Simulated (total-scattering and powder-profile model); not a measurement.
# Reading crystallite size from peak widths: AlMo₄S₈

AlMo₄S₈, trigonal, space group R3m (No. 160), a = 6.889 Å and c = 16.731 Å. The lines were simulated for Cu Kα₁ radiation with everything equal but the crystallites: large ones, ones of 8 nm and 5 nm, and ones with a microstrain of 0.2 %. The left panel shows the shape that the simulation gives one line, without its neighbours; the right one shows the widths of all lines.

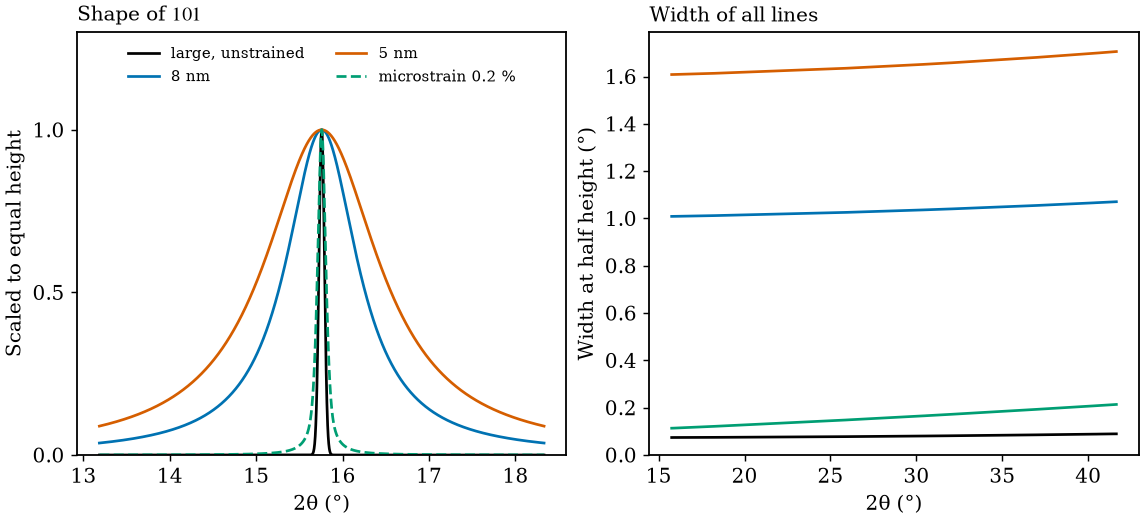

(101) at 15.8° is 0.074° wide for large, unstrained crystallites, which is the instrument's share, and 1.608° for crystallites of 5 nm. Scherrer's formula D = 0.9λ/(β cos θ), with the difference of 1.534° as β, gives 5.2 nm, close to the 5 nm put in. Microstrain, a spread of the lattice constants, broadens lines by 4ε tan θ and so acts most at high angles (0.113° to 0.214° wide over this range at 0.2 %), while the size broadens them by 1/cos θ, nearly evenly at low angles. That difference tells the two apart.
